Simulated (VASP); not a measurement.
# Cd on the Tm site in a supercell of TmSb

How easily does Cd on the Tm site form in TmSb? The host is relaxed first, then a supercell is run with and without the defect. The start is a cell from a database of measured crystal structures.

Calculated with VASP 6.6.1; PBEsol, 4f electrons in the core; plane waves and PAW (Tm_3, Sb), in the first sound run; inputs show where later runs differ.

The database entry behind the starting cell differs from later determinations by our own check (an axis about 0.4 % long against later determinations), so it need not match the best structure at ambient conditions.

### 1. The host crystal

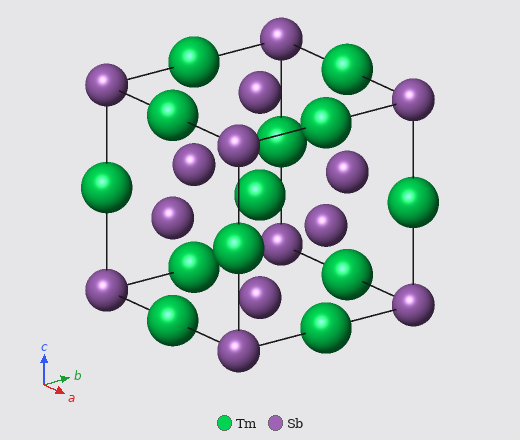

Start, viewed from a free direction; thulium green, antimony purple. This picture shows the conventional cell, with its axes. Some periodic images of atoms are drawn too.

### 2. Relaxing the host crystal

The later steps need the crystal at this functional's own lattice; a raised cutoff keeps the stress reliable while the cell changes.

Input file INCAR:

```
SYSTEM = TmSb
PREC = Accurate
ENCUT = 350
EDIFF = 1E-06
NELM = 120
ISMEAR = 0
SIGMA = 0.05
LREAL = .FALSE.
ALGO = Normal
GGA = PS
NBANDS = 13
LORBIT = 11
LWAVE = .FALSE.
LCHARG = .FALSE.
KPAR = 4
IBRION = 2
NSW = 40
ISIF = 3
EDIFFG = -0.02
POTIM = 0.4
```

Input file POSCAR:

```
TmSb
1.0
    0.0000000000      3.0527000000      3.0527000000
    3.0527000000      0.0000000000      3.0527000000
    3.0527000000      3.0527000000      0.0000000000
Tm Sb
1 1
Direct
    0.5000000000      0.5000000000      0.5000000000
    0.0000000000      0.0000000000      0.0000000000
```

Input file KPOINTS:

```
Automatic mesh
0
Gamma
5 5 5
0 0 0
```

PAW data sets: Tm_3 and Sb (PBE family, release 64).

On the command line:

```
> mpirun -np 4 vasp_std
```

The log of the run:

```text
[banner, memory and clock lines left out]
running    4 mpi-ranks, on    1 nodes
 distrk:  each k-point on    1 cores,    4 groups
 distr:  one band on    1 cores,    1 groups

 POSCAR found type information on POSCAR TmSb
 POSCAR found :  2 types and       2 ions
|                                                                             |
|               ----> ADVICE to this user running VASP <----                  |
|                                                                             |
|     You enforced a specific xc type in the INCAR file but a different       |
|     [... a line on the potential file left out ...]
|     I HOPE YOU KNOW WHAT YOU ARE DOING!                                     |
|                                                                             |

 LDA part: xc-table for (Slater+PW92), standard interpolation
 POSCAR, INCAR and KPOINTS ok, starting setup
 FFT: planning ... GRIDC
 FFT: planning ... GRID_SOFT
 FFT: planning ... GRID
 WAVECAR not read
 entering main loop
       N       E                     dE             d eps       ncg     rms          rms(c)
DAV:   1     0.326611243471E+02    0.32661E+02   -0.44918E+03   260   0.666E+02
DAV:   2    -0.937715462902E+01   -0.42038E+02   -0.38231E+02   318   0.205E+02
DAV:   3    -0.116943396003E+02   -0.23172E+01   -0.22269E+01   334   0.336E+01
DAV:   4    -0.117705275141E+02   -0.76188E-01   -0.76111E-01   331   0.599E+00
DAV:   5    -0.117743915112E+02   -0.38640E-02   -0.38637E-02   353   0.141E+00    0.194E+01
DAV:   6    -0.116117831583E+02    0.16261E+00   -0.27827E-01   415   0.371E+00    0.122E+01
DAV:   7    -0.116286570250E+02   -0.16874E-01   -0.18984E-01   420   0.335E+00    0.931E-01
DAV:   8    -0.116165662117E+02    0.12091E-01   -0.65205E-02   405   0.181E+00    0.245E-01
DAV:   9    -0.116159089111E+02    0.65730E-03   -0.32746E-03   395   0.433E-01    0.104E-01
DAV:  10    -0.116159073039E+02    0.16072E-05   -0.16451E-04   295   0.724E-02    0.109E-01
DAV:  11    -0.116159119646E+02   -0.46607E-05   -0.19015E-05   341   0.356E-02    0.199E-02
DAV:  12    -0.116159094216E+02    0.25430E-05   -0.83561E-06   379   0.202E-02    0.768E-03
DAV:  13    -0.116159095880E+02   -0.16640E-06   -0.32621E-07   145   0.422E-03
   1 F= -.11615910E+02 E0= -.11614644E+02  d E =-.116159E+02
 curvature:   0.00 expect dE= 0.000E+00 dE for cont linesearch  0.000E+00
 trial: gam= 0.00000 g(F)=  0.945E-61 g(S)=  0.294E-01 ort = 0.000E+00 (trialstep = 0.100E+01)
 search vector abs. value=  0.294E-01
 bond charge predicted
       N       E                     dE             d eps       ncg     rms          rms(c)
DAV:   1    -0.116930072357E+02   -0.77098E-01   -0.13062E+00   326   0.119E+01    0.180E+00
DAV:   2    -0.116472495312E+02    0.45758E-01   -0.59221E-02   397   0.230E+00    0.954E-01
DAV:   3    -0.116265248528E+02    0.20725E-01   -0.47650E-02   405   0.219E+00    0.429E-01
DAV:   4    -0.116265622926E+02   -0.37440E-04   -0.10181E-03   265   0.251E-01    0.335E-01
DAV:   5    -0.116265356584E+02    0.26634E-04   -0.50404E-04   285   0.148E-01    0.362E-02
DAV:   6    -0.116265267846E+02    0.88738E-05   -0.42129E-05   420   0.693E-02    0.176E-02
DAV:   7    -0.116265264168E+02    0.36785E-06   -0.66050E-06   425   0.227E-02
   2 F= -.11626526E+02 E0= -.11625447E+02  d E =-.106168E-01
 trial-energy change:   -0.010617  1 .order   -0.009905   -0.029363    0.009554
 step:   0.7737(harm=  0.7545)  dis= 0.00000  next Energy=   -11.627599 (dE=-0.117E-01)
 bond charge predicted
       N       E                     dE             d eps       ncg     rms          rms(c)
DAV:   1    -0.116310300660E+02   -0.45033E-02   -0.66619E-02   357   0.267E+00    0.423E-01
DAV:   2    -0.116286765460E+02    0.23535E-02   -0.28308E-03   395   0.515E-01    0.226E-01
DAV:   3    -0.116276295153E+02    0.10470E-02   -0.24138E-03   405   0.495E-01    0.980E-02
DAV:   4    -0.116276306927E+02   -0.11774E-05   -0.51804E-05   270   0.562E-02    0.776E-02
DAV:   5    -0.116276261746E+02    0.45181E-05   -0.29782E-05   285   0.365E-02    0.816E-03
DAV:   6    -0.116276256940E+02    0.48059E-06   -0.17136E-06   210   0.131E-02
   3 F= -.11627626E+02 E0= -.11626542E+02  d E =-.117161E-01
 curvature:  -0.37 expect dE=-0.131E-05 dE for cont linesearch -0.131E-05
 trial: gam= 0.00000 g(F)=  0.148E-64 g(S)=  0.349E-05 ort =-0.320E-03 (trialstep = 0.955E+00)
 search vector abs. value=  0.349E-05
 reached required accuracy - stopping structural energy minimisation
```

Wall time 6.6 s (4 MPI ranks of Intel Xeon Platinum 8259CL at 2.50GHz (Skylake/Cascade Lake), shared host); peak memory 0.6 GiB; 24 s of CPU time.

The logs omit lines about the potential files and the build; timing stands in the text.

From OUTCAR (step 2):

```text
ion  position               nearest neighbor table
   1  0.500  0.500  0.500-   2 3.05   2 3.05   2 3.05   2 3.05   2 3.05   2 3.05
   2  0.000  0.000  0.000-   1 3.05   1 3.05   1 3.05   1 3.05   1 3.05   1 3.05

  LATTYP: Found a face centered cubic cell.
 ALAT       =     6.1054000000

 Subroutine GETGRP returns: Found 48 space group operations
 (whereof 48 operations were pure point group operations)

The static configuration has the point symmetry O_h .

 Found     10 irreducible k-points:

   k-points           NKPTS =     10   k-points in BZ     NKDIM =     10   number of bands    NBANDS=     13

   dimension x,y,z NGX =    28 NGY =   28 NGZ =   28
   dimension x,y,z NGXF=    56 NGYF=   56 NGZF=   56

   ENCUT  =  350.0 eV  25.72 Ry    5.07 a.u.   6.59  6.59  6.59*2*pi/ulx,y,z

   NELECT =      14.0000    total number of electrons

 k-points in reciprocal lattice and weights: Automatic mesh
   0.00000000  0.00000000  0.00000000       0.008
   0.20000000  0.00000000  0.00000000       0.064
   0.40000000  0.00000000  0.00000000       0.064
   0.20000000  0.20000000  0.00000000       0.048
   0.40000000  0.20000000  0.00000000       0.192
  -0.40000000  0.20000000  0.00000000       0.192
  -0.20000000  0.20000000  0.00000000       0.096
   0.40000000  0.40000000  0.00000000       0.048
  -0.40000000  0.40000000  0.00000000       0.096
  -0.40000000  0.40000000  0.20000000       0.192

 average (electrostatic) potential at core
       1 -31.2741       2 -86.1151

 E-fermi :   4.9076

 k-point     1 :       0.0000    0.0000    0.0000
  band No.  band energies     occupation
      1     -20.2457      2.00000
      2     -20.2457      2.00000
      3     -20.2457      2.00000
      4      -5.1000      2.00000
      5       6.1660      0.00000
      6       6.1660      0.00000
      7       6.1660      0.00000
      8       6.4305      0.00000
      9       6.4305      0.00000
    ...

 k-point     2 :       0.2000    0.0000    0.0000
  band No.  band energies     occupation
    ...
      3     -20.2470      2.00000
      4      -4.6251      2.00000
      5       3.4129      2.00000
      6       4.5570      2.00000
      7       4.5570      2.00000
      8       7.0344      0.00000
      9       7.0344      0.00000
     10       7.0632      0.00000
     11       9.4236      0.00000
     12       9.4236      0.00000
    ...

 k-point     3 :       0.4000    0.0000    0.0000
  band No.  band energies     occupation
    ...
      3     -20.2492      2.00000
      4      -3.5456      2.00000
      5       0.9165      2.00000
      6       3.5254      2.00000
      7       3.5254      2.00000
      8       7.8208      0.00000
      9       8.2240      0.00000
     10       8.2240      0.00000
     11       9.7851      0.00000
     12      11.6508      0.00000
    ...

  Total        0.0077679      0.0077679      0.0077679     -0.0000000     -0.0000000      0.0000000
  in kB        0.2258705      0.2258705      0.2258705     -0.0000000     -0.0000000      0.0000000
  external PRESSURE =       0.2258705 kB  Pullay stress =       0.0000000 kB

  energy-cutoff  :      350.00
  volume of cell :       55.10
      direct lattice vectors                 reciprocal lattice vectors
    -0.000000000  3.020239136  3.020239136    -0.165549805  0.165549805  0.165549805
     3.020239136  0.000000000  3.020239136     0.165549805 -0.165549805  0.165549805
     3.020239136  3.020239136  0.000000000     0.165549805  0.165549805 -0.165549805

 POSITION                                       TOTAL-FORCE (eV/Angst)
 -----------------------------------------------------------------------------------
      3.02024      3.02024      3.02024        -0.000000     -0.000000      0.000000
      0.00000      0.00000      0.00000         0.000000      0.000000     -0.000000
 -----------------------------------------------------------------------------------
    total drift:                                0.000000      0.000000      0.000000

  FREE ENERGIE OF THE ION-ELECTRON SYSTEM (eV)
  ---------------------------------------------------
  free  energy   TOTEN  =       -11.6276256940 eV

  energy  without entropy=      -11.6254582100  energy(sigma->0) =      -11.62654195

 reached required accuracy - stopping structural energy minimisation

 total charge
# of ion       s       p       d       tot
------------------------------------------
    1        0.370   6.727   1.156   8.252
    2        1.115   1.473   0.016   2.604
--------------------------------------------------
tot          1.485   8.200   1.172  10.856

[... 3 further parts left out ...]
```

CONTCAR:

```
TmSb
   1.00000000000000
    -0.0000000000000000    3.0202391362646583    3.0202391362646583
     3.0202391362646583    0.0000000000000000    3.0202391362646583
     3.0202391362646583    3.0202391362646583    0.0000000000000000
  Tm              Sb
     1     1
Direct
     0.5000000000000000    0.5000000000000000    0.5000000000000000
     0.0000000000000000    0.0000000000000000    0.0000000000000000
```

The data set Tm_3 holds the 4f electrons frozen in the core, so no f bands or f moments appear. The k-mesh is coarse for a metal. The PAW data sets were made with PBE, which is usual practice but a small mismatch for other functionals. The run keeps the 48 symmetry operations of its start, so it cannot find a distortion of lower symmetry.

The steps of the relaxation:

```csv
step,energy less that of the first step (eV),largest force (eV/Å),pressure (GPa),volume (Å³)
1,0.0000,0.0000,-2.01,56.90
2,-0.0106,0.0000,0.68,54.58
3,-0.0117,0.0000,0.02,55.10
```

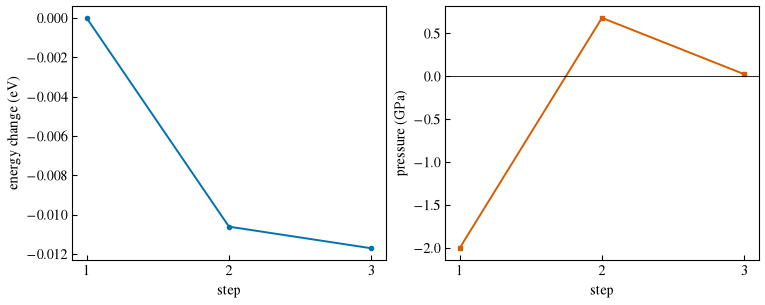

Energy and pressure along the relaxation.

```
conventional cell, symmetrised  before  after  change
                         a (Å)   6.105  6.040  -1.1 %
                         b (Å)   6.105  6.040  -1.1 %
                         c (Å)   6.105  6.040  -1.1 %
              volume (Å³/atom)   28.45  27.55  -3.2 %
```

The relaxed structure:

```xyz
2
Lattice="0.0000 3.0202 3.0202 3.0202 0.0000 3.0202 3.0202 3.0202 0.0000" Properties=species:S:1:pos:R:3 pbc="T T T"
Tm    3.0202    3.0202    3.0202
Sb    0.0000    0.0000    0.0000
```

This step gave:

```
electronic cycles       : 26
electrons               : 14
free energy (TOTEN)     : -11.63 eV
energy at zero smearing : -11.63 eV
Fermi energy            : 4.908 eV
metallic                : yes
```

The run ended after 3 ionic steps, 0.012 eV below its first step, once forces and stress met EDIFFG = -0.02.

(Part 1 of 5 ends here.)

[Lines on the potential files, build, host, timing and source positions are cut from VASP's logs without a mark.]

[Logs are printed without paths, hosts, clocks, repeated set-up lines and the standing remarks that a program may print on its own settings, such as how far it seeks lower states.]

[Hosts, paths, dates, database ids (printed as entryN), source tags and the programs' standing remarks are cut or masked in the printed files.]

[Runs that stopped without an error message from VASP are left out.]

[In band tables of VASP the shares of atoms and orbitals are scaled to a sum of 1 inside the atoms' spheres.]
